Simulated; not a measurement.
# Al2O3: an internal coordinate against the cell

A grid of calculations on Al₂O₃ (P-6m2, No. 187; 5 atoms in the cell), to see where the energy is lowest and how it rises around there.

Computed with an electronic-structure code (DFT LDA+D3(BJ), scalar-relativistic, plane waves, PAW, unless a step's input says otherwise).

40 further runs of the same task are left out: 40 set aside as unsound or not needed.

## (1) The structure to begin with

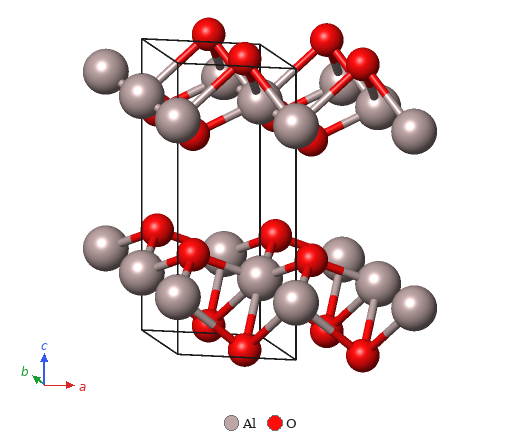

The starting structure, seen slightly off an axis (aluminium light grey, oxygen red). 2×2×1 cells are drawn. Atoms on the faces are drawn again on the opposite ones.

Coordinates:

```cif
data_structure
_symmetry_space_group_name_H-M 'P 1'
_symmetry_Int_Tables_number 1
_cell_length_a 2.8217
_cell_length_b 2.8217
_cell_length_c 6.9394
_cell_angle_alpha 90.000
_cell_angle_beta 90.000
_cell_angle_gamma 120.000
_cell_volume 47.85
loop_
_atom_site_label
_atom_site_type_symbol
_atom_site_fract_x
_atom_site_fract_y
_atom_site_fract_z
_atom_site_occupancy
Al1 Al 0.00000 0.00000 0.19659 1
Al2 Al 0.00000 0.00000 0.80341 1
O1 O 0.33333 0.66667 0.29315 1
O2 O 0.66667 0.33333 0.00000 1
O3 O 0.33333 0.66667 0.70685 1
```

It goes back to an entry of the Materials Project, which need not be the stable form.

This cell was relaxed beforehand with the same method: volume 9.57 Å³/atom, gap on the mesh 4.80 eV.

## (2) Setting up the map

Atoms count from 1 in the order of the input.

The energy is mapped over a free internal coordinate and the cell.

The axes are (1) shift of Al1 along [0 0 1], its symmetry partners moved as symmetry demands (measured in the relaxed cell): 9 values from −0.150 Å; (2) c/a of the conventional cell at fixed volume: 9 values from 2.263 to 2.656.

Nothing else is relaxed (all other coordinates fixed). Energies count from the relaxed crystal. Points are written as (first, second).

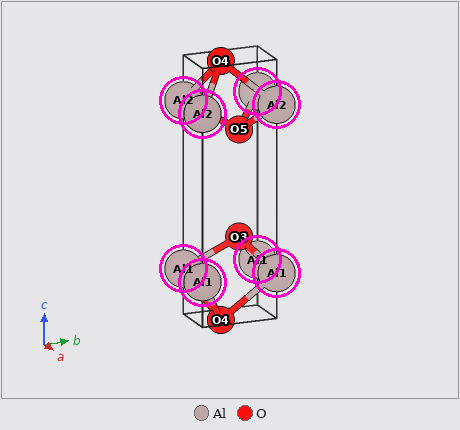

The geometry at (−0.150 Å, 2.656). Rings mark the moved atoms.

Below, 8 of the grid's runs; all are launched alike.

## (3) Grid point (−0.150 Å, 2.656)

Input file input.yaml:

```yaml
crystal:
  lattice:
    - [2.7502044519, 0.0, 0.0]
    - [-1.375102226, 2.381746921, 0.0]
    - [0.0, 0.0, 7.3048180447]
  atoms:
    - { symbol: Al, position: [0.0, 0.0, 0.1749755177] }
    - { symbol: Al, position: [0.0, 0.0, 0.8250244823] }
    - { symbol: O, position: [0.3333333333, 0.6666666667, 0.2931479054] }
    - { symbol: O, position: [0.6666666667, 0.3333333333, 0.0] }
    - { symbol: O, position: [0.3333333333, 0.6666666667, 0.7068520946] }
basis:
  ecutwfc: 520.0
kpoints:
  mp_grid: { grid: [9, 9, 4] }
hamiltonian:
  xc: lda
  dispersion: d3bj
scf:
  occupations: { method: gaussian, width: 0.05 }
output:
  forces: true
  stress: true
  eigenvalues: true
```

Command:

```console
dft run input.yaml --threads 1 --pin off --max-ram 2048MiB --backend cpu --events-out ev --progress --plain --runs-dir out
```

What it wrote (excerpt; [...] marks lines left out):

```text
Warning: the engine holds no damping parameters fitted to this dispersion correction and functional, so the run takes those fitted to pbe (hamiltonian.dispersion, under Limitations)
Warning: RAYON_NUM_THREADS=1 ignored (pool sized by the plan → 1); use --threads N
[...]
Pseudopotentials: kind: paw
Pseudopotential: Al, paw, valence charge 3, recommended cutoff 420 eV (normal), Al.paw
Pseudopotential: O, paw, valence charge 6, recommended cutoff 420 eV (normal), O.paw
Functional definition: SPW92
[...]
Crystal: 5 atoms, lattice volume = 47.849 Å³
Basis set: ecut = 520 eV, 1263 PW (Γ)
Bands: 17, of which v1, the nominal top of the filled ones, is band 12 counted from 1 (11 counted from 0)
Symmetry: 12 space group operations
Space group: P-6m2 (ITA 187), of the structure as read, at distance tolerance 3.6e-5 Å
k-points: 36 of 324 (time reversal used)
[...]
SCF iter   1: F=—  HF=-2698.908833 eV  |F-HF|=—  |Δ(HF+E_count)|=         —  Δρ=1.50e-2  dr2=1.33e-1  ethr=1.77e-3  ⟨swp⟩=7.4  Hψ=4209  notcnv=0
[...]
SCF iter   7: F=-2698.864528 eV  HF=-2698.864529 eV  |F-HF|=3.42e-8  |Δ(HF+E_count)|=   4.19e-8  Δρ=1.42e-5  dr2=5.80e-8  ethr=4.17e-10  ⟨swp⟩=8.2  Hψ=3323  notcnv=0
[...]
SCF converged after 7 iterations
Free energy (F): -2698.864528 eV
[...]
E sigma→0 (E₀):  -2698.864528 eV
Fermi energy:    7.624975 eV
[...]
--- Forces (eV/Å), atoms counted from 1 ---
  atom   1  Al    -0.00000000     0.00000000     4.83949214
  atom   2  Al    -0.00000000     0.00000000    -4.83949214
  atom   3  O      0.00000000    -0.00000000    -2.94668657
  atom   4  O     -0.00000000     0.00000000     0.00000000
  atom   5  O      0.00000000    -0.00000000     2.94668657
[...]
--- Stress (GPa, compression-positive) ---
        4.835334      -0.000000       0.000000
       -0.000000       4.835334      -0.000000
        0.000000      -0.000000      -3.551611
  P = ⅓ Tr σ = 2.0397 GPa (20.397 kbar)
--- Band table (eV; the first three rows and the last of 36) ---
  k-point 0: bands = ["-15.3426", "-11.7852", "-11.2294", "-1.4747", "2.2579", "2.2579", "2.9499", "5.3158", "5.4032", "5.4032", "5.4409", "5.4409", "9.6903", "13.5988", "14.9228", "18.3414"]
[...]
```

Wall time 3.9 s (1 thread of Intel Xeon Platinum 8259CL at 2.50GHz (Skylake/Cascade Lake), shared host); peak memory 0.38 GiB.

That is 153 meV/atom from the zero.

## (4) Point (0.075 Å, 2.656)

Edit input.yaml of step 3 so:

```diff
@@ -6,4 +6,4 @@
   atoms:
-    - { symbol: Al, position: [0.0, 0.0, 0.1749755177] }
-    - { symbol: Al, position: [0.0, 0.0, 0.8250244823] }
+    - { symbol: Al, position: [0.0, 0.0, 0.207398852] }
+    - { symbol: Al, position: [0.0, 0.0, 0.792601148] }
     - { symbol: O, position: [0.3333333333, 0.6666666667, 0.2931479054] }
```

Command:

```console
dft run input.yaml --threads 1 --pin off --max-ram 2048MiB --backend cpu --events-out ev --progress --plain --runs-dir out
```

What it wrote (excerpt; [...] marks lines left out):

```text
[...]
SCF converged after 7 iterations
Free energy (F): -2699.015669 eV
[...]
E sigma→0 (E₀):  -2699.015669 eV
Fermi energy:    8.798323 eV
[...]
--- Forces (eV/Å), atoms counted from 1 ---
  atom   1  Al    -0.00000000     0.00000000    -3.77047604
  atom   2  Al    -0.00000000     0.00000000     3.77047604
  atom   3  O      0.00000000    -0.00000000     1.46555186
  atom   4  O     -0.00000000     0.00000000     0.00000000
  atom   5  O      0.00000000    -0.00000000    -1.46555186
[...]
--- Stress (GPa, compression-positive) ---
       23.869613      -0.000000       0.000000
       -0.000000      23.869613      -0.000000
        0.000000      -0.000000     -19.018453
  P = ⅓ Tr σ = 9.5736 GPa (95.736 kbar)
--- Band table (eV; the first three rows and the last of 36) ---
  k-point 0: bands = ["-13.4591", "-13.0080", "-10.5498", "0.3792", "2.0147", "3.5407", "3.5407", "3.6143", "3.6143", "5.3189", "6.4735", "6.4735", "11.1214", "14.3699", "14.6028", "17.3438"]
[...]
```

Run time: 3.8 s. Hardware: 1 thread of Intel Xeon Platinum 8259CL at 2.50GHz (Skylake/Cascade Lake), shared host; peak memory 0.38 GiB.

Energy on the map's scale: 123 meV/atom.

## (5) Grid point (−0.150 Å, 2.263)

Input file input.yaml:

```yaml
crystal:
  lattice:
    - [2.9011968267, 0.0, 0.0]
    - [-1.4505984134, 2.5125101533, 0.0]
    - [0.0, 0.0, 6.5642479402]
  atoms:
    - { symbol: Al, position: [0.0, 0.0, 0.1749755177] }
    - { symbol: Al, position: [0.0, 0.0, 0.8250244823] }
    - { symbol: O, position: [0.3333333333, 0.6666666667, 0.2931479054] }
    - { symbol: O, position: [0.6666666667, 0.3333333333, 0.0] }
    - { symbol: O, position: [0.3333333333, 0.6666666667, 0.7068520946] }
basis:
  ecutwfc: 520.0
kpoints:
  mp_grid: { grid: [9, 9, 4] }
hamiltonian:
  xc: lda
  dispersion: d3bj
scf:
  occupations: { method: gaussian, width: 0.05 }
output:
  forces: true
  stress: true
  eigenvalues: true
```

Command:

```console
dft run input.yaml --threads 1 --pin off --max-ram 2048MiB --backend cpu --events-out ev --progress --plain --runs-dir out
```

What it wrote (excerpt; [...] marks lines left out):

```text
[...]
SCF converged after 7 iterations
Free energy (F): -2698.208217 eV
[...]
E sigma→0 (E₀):  -2698.208217 eV
Fermi energy:    7.537152 eV
[...]
--- Forces (eV/Å), atoms counted from 1 ---
  atom   1  Al     0.00000000    -0.00000000     7.22885013
  atom   2  Al     0.00000000    -0.00000000    -7.22885013
  atom   3  O      0.00000000     0.00000000    -2.20115503
  atom   4  O      0.00000000     0.00000000     0.00000000
  atom   5  O      0.00000000     0.00000000     2.20115503
[...]
--- Stress (GPa, compression-positive) ---
      -19.320513       0.000000       0.000000
       -0.000000     -19.320513       0.000000
        0.000000       0.000000      29.064226
  P = ⅓ Tr σ = -3.1923 GPa (-31.923 kbar)
--- Band table (eV; the first three rows and the last of 36) ---
  k-point 0: bands = ["-14.8781", "-11.0082", "-10.3923", "-0.0734", "1.8084", "1.8084", "3.4329", "5.2485", "5.2485", "5.2606", "5.2606", "6.3407", "8.6727", "13.0359", "14.7982", "17.6649"]
[...]
```

It took 3.8 s on 1 thread of Intel Xeon Platinum 8259CL at 2.50GHz (Skylake/Cascade Lake), shared host; peak memory 0.39 GiB.

Energy on the map's scale: 285 meV/atom.

## (6) Point (0.000 Å, 2.656)

Input file input.yaml:

```yaml
crystal:
  lattice:
    - [2.7502044519, 0.0, 0.0]
    - [-1.375102226, 2.381746921, 0.0]
    - [0.0, 0.0, 7.3048180447]
  atoms:
    - { symbol: Al, position: [0.0, 0.0, 0.1965910739] }
    - { symbol: Al, position: [0.0, 0.0, 0.8034089261] }
    - { symbol: O, position: [0.3333333333, 0.6666666667, 0.2931479054] }
    - { symbol: O, position: [0.6666666667, 0.3333333333, 0.0] }
    - { symbol: O, position: [0.3333333333, 0.6666666667, 0.7068520946] }
basis:
  ecutwfc: 520.0
kpoints:
  mp_grid: { grid: [9, 9, 4] }
hamiltonian:
  xc: lda
  dispersion: d3bj
scf:
  occupations: { method: gaussian, width: 0.05 }
output:
  forces: true
  stress: true
  eigenvalues: true
```

Command:

```console
dft run input.yaml --threads 1 --pin off --max-ram 2048MiB --backend cpu --events-out ev --progress --plain --runs-dir out
```

What it wrote (excerpt; [...] marks lines left out):

```text
[...]
SCF converged after 7 iterations
Free energy (F): -2699.410956 eV
[...]
E sigma→0 (E₀):  -2699.410956 eV
Fermi energy:    8.189157 eV
[...]
--- Forces (eV/Å), atoms counted from 1 ---
  atom   1  Al    -0.00000000     0.00000000    -1.18718406
  atom   2  Al    -0.00000000     0.00000000     1.18718406
  atom   3  O      0.00000000    -0.00000000    -0.01561725
  atom   4  O     -0.00000000     0.00000000     0.00000000
  atom   5  O      0.00000000    -0.00000000     0.01561725
[...]
--- Stress (GPa, compression-positive) ---
       15.230502      -0.000000       0.000000
       -0.000000      15.230502      -0.000000
        0.000000      -0.000000     -13.837832
  P = ⅓ Tr σ = 5.5411 GPa (55.411 kbar)
--- Band table (eV; the first three rows and the last of 36) ---
  k-point 0: bands = ["-13.5530", "-12.5812", "-11.2797", "-0.1341", "2.3858", "4.0572", "4.0572", "4.2318", "4.2318", "5.2370", "5.2370", "5.2383", "10.9681", "14.0072", "14.7573", "17.6353"]
[...]
```

Wall time 3.9 s (1 thread of Intel Xeon Platinum 8259CL at 2.50GHz (Skylake/Cascade Lake), shared host); peak memory 0.38 GiB.

Energy on the map's scale: 44 meV/atom.

## (7) Grid point (−0.037 Å, 2.361)

Input file input.yaml:

```yaml
crystal:
  lattice:
    - [2.8603189212, 0.0, 0.0]
    - [-1.4301594606, 2.4771088487, 0.0]
    - [0.0, 0.0, 6.753212973]
  atoms:
    - { symbol: Al, position: [0.0, 0.0, 0.1911871848] }
    - { symbol: Al, position: [0.0, 0.0, 0.8088128152] }
    - { symbol: O, position: [0.3333333333, 0.6666666667, 0.2931479054] }
    - { symbol: O, position: [0.6666666667, 0.3333333333, 0.0] }
    - { symbol: O, position: [0.3333333333, 0.6666666667, 0.7068520946] }
basis:
  ecutwfc: 520.0
kpoints:
  mp_grid: { grid: [9, 9, 4] }
hamiltonian:
  xc: lda
  dispersion: d3bj
scf:
  occupations: { method: gaussian, width: 0.05 }
output:
  forces: true
  stress: true
  eigenvalues: true
```

Command:

```console
dft run input.yaml --threads 1 --pin off --max-ram 2048MiB --backend cpu --events-out ev --progress --plain --runs-dir out
```

What it wrote (excerpt; [...] marks lines left out):

```text
Warning: the engine holds no damping parameters fitted to this dispersion correction and functional, so the run takes those fitted to pbe (hamiltonian.dispersion, under Limitations)
Warning: RAYON_NUM_THREADS=1 ignored (pool sized by the plan → 1); use --threads N
[...]
Pseudopotentials: kind: paw
Pseudopotential: Al, paw, valence charge 3, recommended cutoff 420 eV (normal), Al.paw
Pseudopotential: O, paw, valence charge 6, recommended cutoff 420 eV (normal), O.paw
Functional definition: SPW92
[...]
Crystal: 5 atoms, lattice volume = 47.849 Å³
Basis set: ecut = 520 eV, 1321 PW (Γ)
Bands: 17, of which v1, the nominal top of the filled ones, is band 12 counted from 1 (11 counted from 0)
Symmetry: 12 space group operations
Space group: P-6m2 (ITA 187), of the structure as read, at distance tolerance 3.6e-5 Å
k-points: 36 of 324 (time reversal used)
[...]
SCF iter   1: F=—  HF=-2699.504199 eV  |F-HF|=—  |Δ(HF+E_count)|=         —  Δρ=1.43e-2  dr2=8.89e-2  ethr=1.77e-3  ⟨swp⟩=6.3  Hψ=3830  notcnv=0
[...]
SCF iter   7: F=-2699.476472 eV  HF=-2699.476472 eV  |F-HF|=3.75e-9  |Δ(HF+E_count)|=   6.58e-8  Δρ=8.57e-6  dr2=1.43e-8  ethr=4.17e-10  ⟨swp⟩=6.1  Hψ=2911  notcnv=0
[...]
SCF converged after 7 iterations
Free energy (F): -2699.476472 eV
[...]
E sigma→0 (E₀):  -2699.476472 eV
Fermi energy:    8.122031 eV
[...]
--- Forces (eV/Å), atoms counted from 1 ---
  atom   1  Al    -0.00000000     0.00000000     1.98294455
  atom   2  Al    -0.00000000     0.00000000    -1.98294455
  atom   3  O      0.00000000    -0.00000000    -0.60187426
  atom   4  O     -0.00000000     0.00000000    -0.00000000
  atom   5  O      0.00000000    -0.00000000     0.60187426
[...]
--- Stress (GPa, compression-positive) ---
       -9.669838      -0.000000      -0.000000
       -0.000000      -9.669838       0.000000
       -0.000000       0.000000      10.475490
  P = ⅓ Tr σ = -2.9547 GPa (-29.547 kbar)
--- Band table (eV; the first three rows and the last of 36) ---
  k-point 0: bands = ["-13.7373", "-11.6423", "-10.7617", "0.3973", "3.0738", "3.4906", "3.4906", "4.6264", "4.6264", "4.7931", "4.7931", "6.0395", "10.1197", "13.1542", "14.7355", "18.5684"]
[...]
```

It took 3.6 s on 1 thread of Intel Xeon Platinum 8259CL at 2.50GHz (Skylake/Cascade Lake), shared host; peak memory 0.38 GiB.

On the map this point reads 31 meV/atom.

## (8) The run at (0.000 Å, 2.509)

Input file input.yaml:

```yaml
crystal:
  lattice:
    - [2.8031204056, 0.0, 0.0]
    - [-1.4015602028, 2.4275734812, 0.0]
    - [0.0, 0.0, 7.0316275376]
  atoms:
    - { symbol: Al, position: [0.0, 0.0, 0.1965910739] }
    - { symbol: Al, position: [0.0, 0.0, 0.8034089261] }
    - { symbol: O, position: [0.3333333333, 0.6666666667, 0.2931479054] }
    - { symbol: O, position: [0.6666666667, 0.3333333333, 0.0] }
    - { symbol: O, position: [0.3333333333, 0.6666666667, 0.7068520946] }
basis:
  ecutwfc: 520.0
kpoints:
  mp_grid: { grid: [9, 9, 4] }
hamiltonian:
  xc: lda
  dispersion: d3bj
scf:
  occupations: { method: gaussian, width: 0.05 }
output:
  forces: true
  stress: true
  eigenvalues: true
  write_density: true
  write_potential: true
  elf: true
  volumetric_format: npy
```

Command:

```console
dft run input.yaml --threads 1 --pin off --max-ram 2048MiB --backend cpu --events-out ev --progress --plain --runs-dir out
```

What it wrote (excerpt; [...] marks lines left out):

```text
[...]
SCF converged after 7 iterations
Free energy (F): -2699.617315 eV
[...]
E sigma→0 (E₀):  -2699.617315 eV
Fermi energy:    8.263355 eV
[...]
--- Forces (eV/Å), atoms counted from 1 ---
  atom   1  Al    -0.00000000     0.00000000    -0.31149967
  atom   2  Al    -0.00000000     0.00000000     0.31149967
  atom   3  O     -0.00000000    -0.00000000     0.00181999
  atom   4  O      0.00000000     0.00000000    -0.00000000
  atom   5  O      0.00000000    -0.00000000    -0.00181999
[...]
--- Stress (GPa, compression-positive) ---
        3.766137       0.000000      -0.000000
        0.000000       3.766137      -0.000000
       -0.000000      -0.000000      -3.561530
  P = ⅓ Tr σ = 1.3236 GPa (13.236 kbar)
--- Band table (eV; the first three rows and the last of 36) ---
  k-point 0: bands = ["-13.4798", "-12.1984", "-11.0264", "0.2403", "2.6830", "3.9802", "3.9802", "4.3017", "4.3017", "4.9580", "4.9580", "5.6357", "10.7721", "13.5827", "14.7300", "18.0045", "19.6994"]
[...]
```

Wall time 5 s (1 thread of Intel Xeon Platinum 8259CL at 2.50GHz (Skylake/Cascade Lake), shared host); peak memory 0.39 GiB.

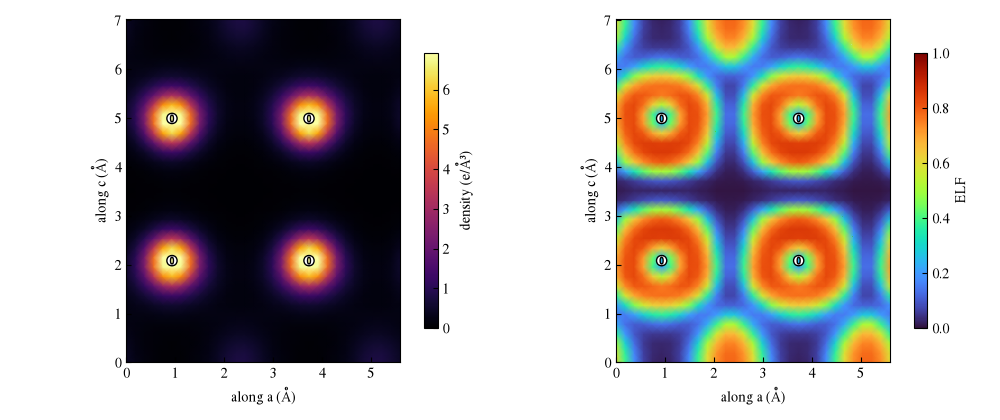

Density (left) and ELF (right) in a lattice plane of the grid's cell (edges 2.80 and 7.03 Å, at 0.667 of the third edge), which holds O. Only atoms in the plane are labelled; the density scale stops at 6.92 e/Å³. Both are smooth fields of the valence electrons: close to the nuclei they are not physical.

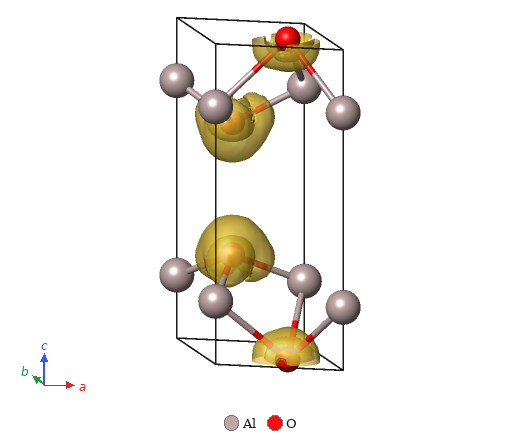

Surface of ELF = 0.80, drawn in one cell.

The highest ELF values outside the cores: 0.87 on the O–Al line, 0.7 Å from O; 0.86 beside O, off the lines to its neighbours, 0.7 Å from O; 0.84 in the shell around O, 0.6 Å from O.

That is 2.9 meV/atom from the zero.

## (9) Grid point (0.037 Å, 2.410)

Edit input.yaml of step 8 so:

```diff
@@ -2,8 +2,8 @@
   lattice:
-    - [2.8031204056, 0.0, 0.0]
-    - [-1.4015602028, 2.4275734812, 0.0]
-    - [0.0, 0.0, 7.0316275376]
+    - [2.8407614585, 0.0, 0.0]
+    - [-1.4203807293, 2.4601715892, 0.0]
+    - [0.0, 0.0, 6.8465191911]
   atoms:
-    - { symbol: Al, position: [0.0, 0.0, 0.1965910739] }
-    - { symbol: Al, position: [0.0, 0.0, 0.8034089261] }
+    - { symbol: Al, position: [0.0, 0.0, 0.201994963] }
+    - { symbol: Al, position: [0.0, 0.0, 0.798005037] }
     - { symbol: O, position: [0.3333333333, 0.6666666667, 0.2931479054] }
```

Command:

```console
dft run input.yaml --threads 1 --pin off --max-ram 2048MiB --backend cpu --events-out ev --progress --plain --runs-dir out
```

What it wrote (excerpt; [...] marks lines left out):

```text
[...]
SCF converged after 7 iterations
Free energy (F): -2699.591932 eV
[...]
E sigma→0 (E₀):  -2699.591932 eV
Fermi energy:    8.393742 eV
[...]
--- Forces (eV/Å), atoms counted from 1 ---
  atom   1  Al    -0.00000000    -0.00000000    -0.97015829
  atom   2  Al    -0.00000000    -0.00000000     0.97015829
  atom   3  O      0.00000000    -0.00000000     0.61579349
  atom   4  O     -0.00000000     0.00000000     0.00000000
  atom   5  O     -0.00000000    -0.00000000    -0.61579349
[...]
--- Stress (GPa, compression-positive) ---
       -0.831423       0.000000       0.000000
        0.000000      -0.831423       0.000000
        0.000000       0.000000       0.606112
  P = ⅓ Tr σ = -0.3522 GPa (-3.522 kbar)
--- Band table (eV; the first three rows and the last of 36) ---
  k-point 0: bands = ["-13.2061", "-12.1009", "-10.6707", "0.7720", "2.7159", "3.8686", "3.8686", "4.1139", "4.1139", "5.2214", "5.2214", "5.9182", "10.7652", "13.4211", "14.6280", "18.1108", "20.1588"]
[...]
```

It took 5 s on 1 thread of Intel Xeon Platinum 8259CL at 2.50GHz (Skylake/Cascade Lake), shared host; peak memory 0.39 GiB.

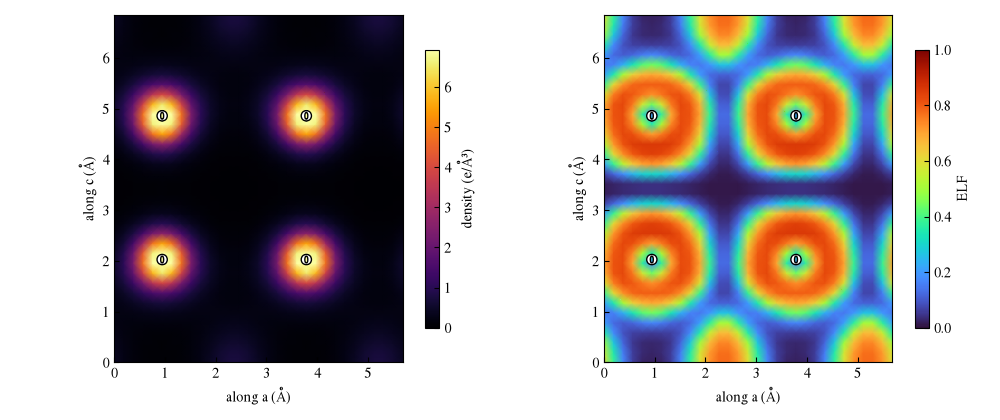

Density (left) and ELF (right) in a lattice plane of the grid's cell (edges 2.84 and 6.85 Å, at 0.667 of the third edge), which holds O. Only atoms in the plane are labelled; the density scale stops at 6.93 e/Å³. Both are smooth fields of the valence electrons: close to the nuclei they are not physical.

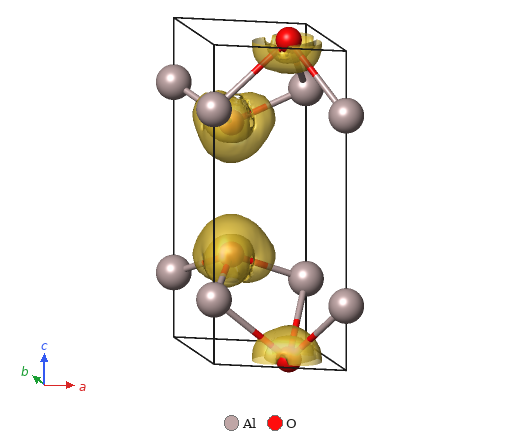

Surface of ELF = 0.80, drawn in one cell.

The highest ELF values outside the cores: 0.87 on the O–Al line, 0.7 Å from O; 0.86 in the shell around O, 0.7 Å from O; 0.86 beside O, off the lines to its neighbours, 0.6 Å from O.

On the map this point reads 8 meV/atom.

[end of part 1 of 2]
